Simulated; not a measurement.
## Bands, cutoff and cost in G0W0 for CaF2 (Fluorite)

Wanted: a G0W0 gap for CaF2 (Fluorite) that is converged in bands and cutoff, or an estimate of the limit.

Method: G0W0 on PBE, plane waves, PAW.

### Step 1. The structure

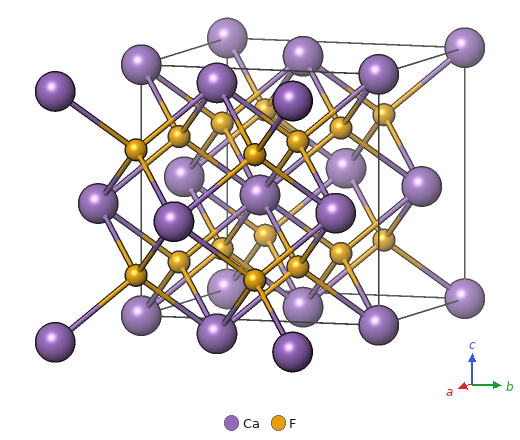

The cell as given, slightly off an axis (calcium purple, fluorine orange). 2×1×1 cells are drawn. This picture shows the conventional cell, with its axes. Some periodic images of atoms are drawn too.

The cell and positions come from the Crystallography Open Database and are kept as given unless a step says otherwise. The default PAW set here is soft_2. Its files were made with PBE.

### Step 2. 42 empty bands, screening to 60 eV

Now the one-shot GW correction: screening in the RPA, then the self-energy of the levels asked for.

input.yaml

```yaml
crystal:
  lattice:
    - [0.0, 2.731, 2.731]
    - [2.731, 0.0, 2.731]
    - [2.731, 2.731, 0.0]
  atoms:
    - { symbol: Ca, position: [0.0, 0.0, 0.0] }
    - { symbol: F, position: [0.25, 0.25, 0.25] }
    - { symbol: F, position: [0.75, 0.75, 0.75] }
kpoints:
  mp_grid: { grid: [6, 6, 6] }
hamiltonian:
  xc: pbe
scf:
  occupations: { method: fixed }
gw:
  n_empty_bands: 42
  ecut_chi: 60
  qp_bands: [v2, c2]
  qp_kpoints: band_edges
  screening: { model: contour_deformation }
```

Launch:

```
$ dft run input.yaml --threads 3 --pin off --max-ram 92160MiB --backend cuda --events-out ev --progress --plain --runs-dir out --devices 1 --max-vram 13GiB  # rebuilt from the run's record
```

Numbers of over 12 decimals in the logs are rounded to 6 here.

What it wrote:

```text
GPUs: using 1 of 1 available (devices: 1).
Engine: dft, x86_64-unknown-linux-gnu
Pseudopotentials: kind: paw
Pseudopotential: Ca, paw, valence charge 10, recommended cutoff 420 eV (normal), Ca.paw
Pseudopotential: F, paw, valence charge 7, recommended cutoff 420 eV (normal), F.paw
Functional definition: PBE
  parameter kappa = 0.804
  parameter beta = 0.066725
  exchange = pbe_x(kappa = kappa, mu = beta*pi^2/3)
  correlation = pbe_c(beta = beta)
device memory: the entry about to start is reckoned to put 0.5 GiB on a device that reports 70.6 GiB free (of which the cap on the GPU budget leaves the run 13.0 GiB)
GPU FFT provider: cuFFT
GPU libraries: cuBLAS 13.8.2, cuFFT 12.4.0, cuSOLVER 12.3.4
Crystal: 3 atoms, lattice volume = 40.738 Å³
Basis set: ecut = 420 eV, 821 PW (Γ)
Bands: 16, of which v1, the nominal top of the filled ones, is band 12 counted from 1 (11 counted from 0)
Symmetry: 48 space group operations
Space group: Fm-3m (ITA 225), of the structure as read, at distance tolerance 3.4e-5 Å
k-points: 16 of 216
Non-local potential: Ca, projectors of the file, l = 0: 3, l = 1: 2, l = 2: 2
Non-local potential: F, projectors of the file, l = 0: 2, l = 1: 2, l = 2: 1
PAW form: soft (Blöchl's): semilocal exchange-correlation on the pseudo side does not see the compensation charge
PAW one-centre angular grid: Ca, 110 points (default); XC on 64 Gauss nodes
PAW one-centre angular grid: F, 110 points (default); XC on 64 Gauss nodes
Initial density: superposition of atomic densities (neutral atoms: chi_scale 0, normalization atom), corrected by the library's trained network
Initial wavefunctions: pseudopotential atomic-orbital guess
GPU buffer pool allocated for 19683 grid points (all kernels)
GPU transforms: local potential and band sums: pruned to the plane-wave sphere, on 25×25×25
Functional: x = pbe(κ = 0.804, μ = 0.219515), c = pbe(β = 0.066725)
SCF iter   1: F=—  HF=-3439.803417 eV  |F-HF|=—  |Δ(HF+E_count)|=         —  Δρ=6.22e-4  dr2=6.34e-5  ethr=1.77e-3  ⟨swp⟩=4.1  Hψ=1297  notcnv=0  defer=16
preconditioner: auto → none  [insulator: Δε(μ)=7.307 eV  Ē_g=18.427 eV  n_scr=14 (ndim 8)  ℏωp=27.3 eV  f_vac=0.118  ε∞_Penn≈3.2]
SCF iter   2: F=—  HF=-3439.803746 eV  |F-HF|=—  |Δ(HF+E_count)|=   3.29e-4  Δρ=5.86e-4  dr2=9.60e-5  ethr=2.64e-7  ⟨swp⟩=2.1  Hψ=626  notcnv=0  defer=29
SCF iter   3: F=—  HF=-3439.803757 eV  |F-HF|=—  |Δ(HF+E_count)|=   1.11e-5  Δρ=2.11e-4  dr2=9.15e-6  ethr=2.64e-7  ⟨swp⟩=2.0  Hψ=352  notcnv=0  defer=29
SCF iter   4: F=—  HF=-3439.803808 eV  |F-HF|=—  |Δ(HF+E_count)|=   5.12e-5  Δρ=9.15e-5  dr2=3.05e-6  ethr=3.81e-8  ⟨swp⟩=2.0  Hψ=447  notcnv=0  defer=32
SCF iter   5: F=—  HF=-3439.803808 eV  |F-HF|=—  |Δ(HF+E_count)|=   4.39e-7  Δρ=5.24e-5  dr2=9.93e-7  ethr=1.27e-8  ⟨swp⟩=2.0  Hψ=390  notcnv=0  defer=32
SCF iter   6: F=—  HF=-3439.803808 eV  |F-HF|=—  |Δ(HF+E_count)|=   2.31e-7  Δρ=2.44e-5  dr2=2.27e-7  ethr=4.14e-9  ⟨swp⟩=2.1  Hψ=326  notcnv=0  defer=32
SCF iter   7: F=-3439.803808 eV  HF=-3439.803808 eV  |F-HF|=4.22e-9  |Δ(HF+E_count)|=   7.19e-8  Δρ=3.60e-6  dr2=4.80e-9  ethr=4.17e-10  ⟨swp⟩=5.6  Hψ=1138  notcnv=0
SCF 1 converged in 7 iterations: F = -3439.803808 eV  dr2 = 4.80e-9
  greatest PAW one-centre occupation: 0.995 electrons in one spin orbital (limit 2), on the Ca atom at site 0 (counted from 0), in its partial waves of l = 0
device memory: the entry about to start is reckoned to put 0.5 GiB on a device that reports 65.4 GiB free (of which the cap on the GPU budget leaves the run 13.0 GiB)
NSCF: frozen V_eff on 16 k-points, pencils in batches of 32, up to order 64
the band table was solved once the SCF had ended and its energy, with any forces and stress, was formed, with the checks that follow a solve (1364 applications of the Hamiltonian). They found nothing against the state; the energy, forces and stress were not computed again (output.eigenvalues in the input reference)
device memory: the entry about to start is reckoned to put 1.1 GiB on a device that reports 64.8 GiB free (of which the cap on the GPU budget leaves the run 13.0 GiB)
NSCF: frozen V_eff on 16 k-points
G₀W₀ screening: q 1/16
[... further progress lines ...]
device memory: the entry about to start is reckoned to put 0.3 GiB on a device that reports 64.5 GiB free (of which the cap on the GPU budget leaves the run 13.0 GiB)
NSCF: frozen V_eff on 1 k-points
device memory: the entry about to start is reckoned to put 0.3 GiB on a device that reports 64.5 GiB free (of which the cap on the GPU budget leaves the run 13.0 GiB)
NSCF: frozen V_eff on 1 k-points
SCF converged after 7 iterations
Free energy (F): -3439.803808 eV
Harris-Foulkes:  -3439.803808 eV  (|F-HF|=4.22e-9)
Internal energy: -3439.803808 eV  (E = F + TS)
E sigma→0 (E₀):  -3439.803808 eV
Fermi energy:    3.326241 eV
--- Per-component energies (eV) ---
  E_band       = -186.471917
  E_kinetic    = 694.018901
  E_local      = -1788.711952  (includes V_loc(G=0)·N_el)
  E_nonlocal   = 210.141492
  E_hartree    = 636.789229
  E_xc         = -299.060154
  E_vxc        = -378.627696  (∫ρ·V_xc dr)
  E_paw        = -1259.595069  (= ΣΔE_a)
  E_vpaw       = -196.873363  (= ΣTr[D̂ρ^β])
  E_aug_tail   = 0.004108  (compensation charges beyond the density's cutoff)
  E_ewald      = -1633.390363
  E_smearing   = -0.000000  (= −TS)
  E_closure    = -0.000000  (closes the sum)
  Σ components = -3439.803808   (vs F -3439.803808, Δ=0.00e0)
--- Band table (eV; the first three rows and the last of 16) ---
  k-point 0: bands = [... 8 lower, 1.2227, 3.0716, 3.0716, 3.0716, 10.6274, 12.4977, 12.4977, 14.5524]
  k-point 1: bands = [... 8 lower, 1.4385, 2.7732, 2.9485, 2.9485, 11.3001, 12.5530, 12.5530, 14.3153]
  k-point 2: bands = [... 8 lower, 1.8552, 2.2841, 2.6729, 2.6729, 12.5040, 12.6606, 12.6606, 14.1258]
  k-point 15: bands = [... 8 lower, 1.9750, 2.6158, 3.0223, 3.2647, 11.6804, 13.0270, 13.1748, 13.6007]
--- G₀W₀: contour deformation, 5 samples at zero and on the imaginary axis and 2 off it, 216 q-points, 42 empty bands' worth ---
  eigenvalues of the whole cell's RPA ε∞ on this k-mesh (on a slab, of 1 + 4πα/V) = 2.2005, 2.2005, 2.2005; static W/v taken at q = 0 is 0.454439
  bands read: the sum over 54 bands ends inside a degenerate multiplet in 4 slots, whose members it reads at an even weight; the widest, k=1: bands 54 to 55 (counted from 1) at 1/2 each
  gw.qp_kpoints: band_edges: 16 of 16 stored k-points solved, in 2 passes; an edge of the gap read off the rows below is read off those points alone
  `?` marks the rows in doubt; gw_qp.tsv's column doubts and the gw_qp event give each row's grounds
    ik  band        ε_KS         Σx   Σc(E_QP)       V_xc       Z   E_QP_lin       E_QP  E_QP is
     0    11      3.0716   -31.6496     5.5951   -23.9150  0.8017     0.8824     0.9321  root
     0    12      3.0716   -31.6496     5.5951   -23.9150  0.8017     0.8824     0.9321  root
     0    13     10.6274    -5.9944    -3.2427   -10.2757  0.8860    11.6714    11.6660  root
     0    14     12.4977    -7.9427    -4.3335   -15.6105  0.8563    15.9349    15.8320  root ?
     1    11      2.9485   -31.4241     5.5814   -23.6868  0.8013     0.7415     0.7926  root
     1    12      2.9485   -31.4241     5.5814   -23.6868  0.8013     0.7415     0.7926  root
     1    13     11.3001    -6.6369    -3.1825   -10.9641  0.8819    12.4517    12.4449  root
     1    14     12.5530    -8.1272    -4.3171   -15.7743  0.8553    15.9865    15.8830  root ?
     2    11      2.6729   -31.0755     5.5835   -23.2941  0.7999     0.4200     0.4750  root
     2    12      2.6729   -31.0755     5.5835   -23.2941  0.7999     0.4200     0.4750  root
     2    13     12.5040    -7.3806    -3.4252   -12.6423  0.8729    14.3620    14.3405  root
     2    14     12.6606    -8.3576    -4.3170   -16.0107  0.8536    16.1029    15.9967  root ?
     3    11      2.4912   -31.0187     5.6191   -23.1669  0.7986     0.2003     0.2585  root
     3    12      2.4912   -31.0187     5.6191   -23.1669  0.7986     0.2003     0.2585  root
     3    13     12.7124    -8.3964    -4.3343   -16.0776  0.8528    16.1676    16.0593  root ?
     3    14     12.7124    -8.3964    -4.3343   -16.0776  0.8528    16.1676    16.0593  root ?
     4    11      3.0825   -31.7016     5.5997   -23.9702  0.8016     0.9015     0.9508  root
     4    12      3.0825   -31.7016     5.5997   -23.9702  0.8016     0.9015     0.9508  root
     4    13     11.5143    -6.9108    -3.1580   -11.2665  0.8799    12.7195    12.7118  root
     4    14     12.4304    -8.0054    -4.2146   -15.3964  0.8576    15.6967    15.6068  root
     5    11      2.9301   -31.4057     5.5805   -23.6725  0.8010     0.7262     0.7774  root
     5    12      2.9566   -31.5045     5.5941   -23.7640  0.8009     0.7594     0.8102  root
     5    13     12.0614    -8.0843    -3.6017   -14.1092  0.8638    14.5280    14.4845  root
     5    14     12.8655    -8.2786    -4.4542   -16.1838  0.8519    16.4356    16.3165  root ?
     6    11      2.6335   -31.0526     5.5936   -23.2667  0.7993     0.3860     0.4412  root
     6    12      2.7689   -31.2492     5.5886   -23.4827  0.8001     0.5375     0.5910  root
     6    13     12.1759    -8.0057    -3.8304   -14.5838  0.8604    14.9845    14.9236  root
     6    14     12.8702    -8.4446    -4.4150   -16.2788  0.8512    16.4064    16.2894  root ?
     7    11      2.3474   -30.5519     5.5669   -22.7385  0.7986     0.0414     0.1010  root
     7    12      2.9924   -31.5462     5.5919   -23.8168  0.8010     0.8047     0.8549  root
     7    13     12.2237    -7.6339    -3.8130   -14.0881  0.8630    14.9194    14.8647  root
     7    14     12.7219    -8.5438    -4.3097   -16.1920  0.8524    16.1680    16.0604  root ?
[...]
8    14     12.5670    -8.4157    -4.2568   -15.9654  0.8544    15.9610    15.8598  root ?
[...]
9    14     13.1554    -8.4143    -4.6085   -16.6111  0.8485    16.8817    16.7437  root ?
[...]
10    14     13.0633    -9.5557    -4.2506   -17.3075  0.8565    16.6740    16.5646  root ?
[...]
11    14     12.9884    -8.6272    -4.4475   -16.5315  0.8495    16.5679    16.4451  root ?
[...]
12    14     12.8490    -9.2856    -4.2413   -16.9885  0.8585    16.4146    16.3106  root ?
[...]
13    12      3.0799   -31.6481     5.5904   -23.9428  0.8013     0.9163     0.9650  root
    13    13     11.9195    -8.0496    -3.6741   -14.3053  0.8624    14.5520    14.5011  root
    13    14     12.9481    -8.3418    -4.4436   -16.2098  0.8514    16.4905    16.3725  root ?
    14    11      2.9901   -31.4791     5.5768   -23.7787  0.8009     0.8170     0.8666  root
    14    12      3.0424   -31.5583     5.5967   -23.8277  0.8012     0.8586     0.9084  root
    14    13     11.8884    -8.0527    -3.6722   -14.3147  0.8621    14.5294    14.4781  root
    14    14     12.9756    -8.5010    -4.4600   -16.4176  0.8502    16.5543    16.4322  root ?
    15    11      3.0223   -31.4522     5.5680   -23.7771  0.8010     0.8666     0.9152  root
    15    12      3.2647   -31.9754     5.6216   -24.2495  0.8019     1.1131     1.1604  root
    15    13     11.6804    -8.1849    -3.5862   -14.2938  0.8626    14.2503    14.2030  root
    15    14     13.0270    -9.2803    -4.2573   -17.0070  0.8578    16.6027    16.4964  root ?
```

Elapsed: 8.6 s, on 1 × NVIDIA H100 80GB HBM3 (shared by 6 runs) with 3 threads of AMD EPYC 7R13 (Zen 3), shared host; peak memory 0.98 GiB.

The column dr2 measures how far the density is from self-consistency, as an energy; F and HF (Harris–Foulkes) agree once it is small.

This step gave:

```
bands summed                                 : 54
RPA ε∞ on this mesh (eigenvalues)            : 2.201, 2.201, 2.201
plane waves in the screening matrix          : 51
q-points in the mesh                         : 216
G0W0 gap on the mesh                         : 10.43 eV
k of the valence top                         : 0, -0.5, -0.5
k of the conduction bottom                   : 0, 0, 0
starting gap on the mesh                     : 7.301 eV
Z at the valence top                         : 0.8021
Z at the conduction bottom                   : 0.8860
least direct G0W0 gap on the computed points : 10.73 eV
```

The gap on the mesh goes from 7.30 eV to 10.43 eV, a correction of +3.13 eV. Between the two edge states, bare exchange in place of the xc potential would open the gap by 12.00 eV, and correlation takes back 8.87 eV.

### Step 3. 121 empty bands, screening to 120 eV

Bands and screening cutoff are moved together, since each hides the error of the other.

Changes to input.yaml since step 2:

```diff
@@ -16,4 +16,4 @@
 gw:
-  n_empty_bands: 42
-  ecut_chi: 60
+  n_empty_bands: 121
+  ecut_chi: 120
   qp_bands: [v2, c2]
```

What it wrote:

```text
GPUs: using 1 of 1 available (devices: 1).
[...]
GPU FFT provider: cuFFT
GPU libraries: cuBLAS 13.8.2, cuFFT 12.4.0, cuSOLVER 12.3.4
Crystal: 3 atoms, lattice volume = 40.738 Å³
Basis set: ecut = 420 eV, 821 PW (Γ)
Bands: 16, of which v1, the nominal top of the filled ones, is band 12 counted from 1 (11 counted from 0)
Symmetry: 48 space group operations
[...]
k-points: 16 of 216
[...]
GPU buffer pool allocated for 19683 grid points (all kernels)
[...]
SCF iter   1: F=—  HF=-3439.803417 eV  |F-HF|=—  |Δ(HF+E_count)|=         —  Δρ=6.22e-4  dr2=6.34e-5  ethr=1.77e-3  ⟨swp⟩=4.1  Hψ=1297  notcnv=0  defer=16
[...]
SCF iter   7: F=-3439.803808 eV  HF=-3439.803808 eV  |F-HF|=4.22e-9  |Δ(HF+E_count)|=   7.19e-8  Δρ=3.60e-6  dr2=4.80e-9  ethr=4.17e-10  ⟨swp⟩=5.6  Hψ=1138  notcnv=0
SCF 1 converged in 7 iterations: F = -3439.803808 eV  dr2 = 4.80e-9
[...]
NSCF: frozen V_eff on 16 k-points, pencils in batches of 32, up to order 64
[...]
NSCF: frozen V_eff on 16 k-points
G₀W₀ screening: q 1/16
[... further progress lines ...]
[...]
SCF converged after 7 iterations
Free energy (F): -3439.803808 eV
[...]
Internal energy: -3439.803808 eV  (E = F + TS)
E sigma→0 (E₀):  -3439.803808 eV
Fermi energy:    3.326241 eV
[...]
--- Band table (eV; the first three rows and the last of 16) ---
  k-point 0: bands = [... 8 lower, 1.2227, 3.0716, 3.0716, 3.0716, 10.6274, 12.4977, 12.4977, 14.5524]
  k-point 1: bands = [... 8 lower, 1.4385, 2.7732, 2.9485, 2.9485, 11.3001, 12.5530, 12.5530, 14.3153]
  k-point 2: bands = [... 8 lower, 1.8552, 2.2841, 2.6729, 2.6729, 12.5040, 12.6606, 12.6606, 14.1258]
  k-point 15: bands = [... 8 lower, 1.9750, 2.6158, 3.0223, 3.2647, 11.6804, 13.0270, 13.1748, 13.6007]
[...]
0    11      3.0716   -31.6496     5.6042   -23.9150  0.7943     0.8932     0.9412  root
     0    12      3.0716   -31.6496     5.6042   -23.9150  0.7943     0.8932     0.9412  root
     0    13     10.6274    -5.9944    -3.3259   -10.2757  0.8844    11.5872    11.5828  root
     0    14     12.4977    -7.9427    -4.6269   -15.6105  0.8543    15.6195    15.5386  root
     1    11      2.9485   -31.4241     5.5896   -23.6868  0.7941     0.7513     0.8008  root
     1    12      2.9485   -31.4241     5.5896   -23.6868  0.7941     0.7513     0.8008  root
     1    13     11.3001    -6.6369    -3.2751   -10.9641  0.8798    12.3579    12.3523  root
     1    14     12.5530    -8.1272    -4.6067   -15.7743  0.8531    15.6750    15.5934  root
[...]
9    14     13.1554    -8.4143    -4.9138   -16.6111  0.8464    16.5470    16.4384  root ?
[...]
15    11      3.0223   -31.4522     5.5709   -23.7771  0.7938     0.8708     0.9181  root
    15    12      3.2647   -31.9754     5.6344   -24.2495  0.7943     1.1277     1.1731  root
    15    13     11.6804    -8.1849    -3.7909   -14.2938  0.8599    14.0367    13.9983  root
    15    14     13.0270    -9.2803    -4.5987   -17.0070  0.8536    16.2370    16.1550  root
```

Elapsed: 13 s, on 1 × NVIDIA H100 80GB HBM3 (shared by 6 runs) with 3 threads; peak memory 1.1 GiB.

Numbers from this step:

```
bands summed                                 : 133
RPA ε∞ on this mesh (eigenvalues)            : 2.193, 2.193, 2.193
plane waves in the screening matrix          : 113
q-points in the mesh                         : 216
G0W0 gap on the mesh                         : 10.34 eV
k of the valence top                         : 0, -0.5, -0.5
k of the conduction bottom                   : 0, 0, 0
starting gap on the mesh                     : 7.301 eV
Z at the valence top                         : 0.7944
Z at the conduction bottom                   : 0.8844
least direct G0W0 gap on the computed points : 10.64 eV
```

Against the run with 6×6×6 mesh, 42 empty bands, screening to 60 eV, the gap moves by −0.10 eV.

### Step 4. 261 empty bands, screening to 200 eV

Changes to input.yaml since step 3:

```diff
@@ -16,4 +16,4 @@
 gw:
-  n_empty_bands: 121
-  ecut_chi: 120
+  n_empty_bands: 261
+  ecut_chi: 200.0
   qp_bands: [v2, c2]
```

What it wrote:

```text
GPUs: using 1 of 1 available (devices: 1).
[...]
GPU FFT provider: cuFFT
GPU libraries: cuBLAS 13.8.2, cuFFT 12.4.0, cuSOLVER 12.3.4
Crystal: 3 atoms, lattice volume = 40.738 Å³
Basis set: ecut = 420 eV, 821 PW (Γ)
Bands: 16, of which v1, the nominal top of the filled ones, is band 12 counted from 1 (11 counted from 0)
Symmetry: 48 space group operations
[...]
k-points: 16 of 216
[...]
1    14     12.5530    -8.1272    -4.7469   -15.7743  0.8518    15.5259    15.4532  root
[...]
15    11      3.0223   -31.4522     5.3853   -23.7771  0.7900     0.6759     0.7325  root
    15    12      3.2647   -31.9754     5.4430   -24.2495  0.7904     0.9269     0.9817  root
    15    13     11.6804    -8.1849    -3.9154   -14.2938  0.8586    13.9075    13.8739  root
    15    14     13.0270    -9.2803    -4.7361   -17.0070  0.8522    16.0908    16.0176  root
[key lines of the parts left out:]
SCF converged after 7 iterations
Free energy (F): -3439.803808 eV
Fermi energy:    3.326241 eV
```

Run time: 12 s. Hardware: 1 × NVIDIA H100 80GB HBM3 (shared by 6 runs) with 3 threads; peak memory 1.3 GiB; 14 s of CPU time.

This step gave:

* bands summed: 273
* RPA ε∞ on this mesh (eigenvalues): 2.189, 2.189, 2.189
* plane waves in the screening matrix: 259
* G0W0 gap on the mesh: 10.52 eV
* k of the valence top: 0, -0.5, -0.5
* k of the conduction bottom: 0, 0, 0
* starting gap on the mesh: 7.301 eV
* least direct G0W0 gap on the computed points: 10.81 eV

Against the run with 6×6×6 mesh, 121 empty bands, screening to 120 eV, the gap moves by +0.18 eV.

(Part 1 of 2 ends here.)

[Paths, hosts, dates, memory and timing lines, banners, echoed tables and standing remarks are left out of the program output.]

[Logs are printed without paths, hosts, clocks, repeated set-up lines and the standing remarks that a program may print on its own settings, such as how far it seeks lower states.]

[Runs of the session that timed out or met a known fault of the program may be left out.]

[Cells called generated may have been cut or substituted from an entry of the Crystallography Open Database or the Materials Project.]

[Hosts, paths, dates, database ids (printed as entryN), source tags and the programs' standing remarks are cut or masked in the printed files.]
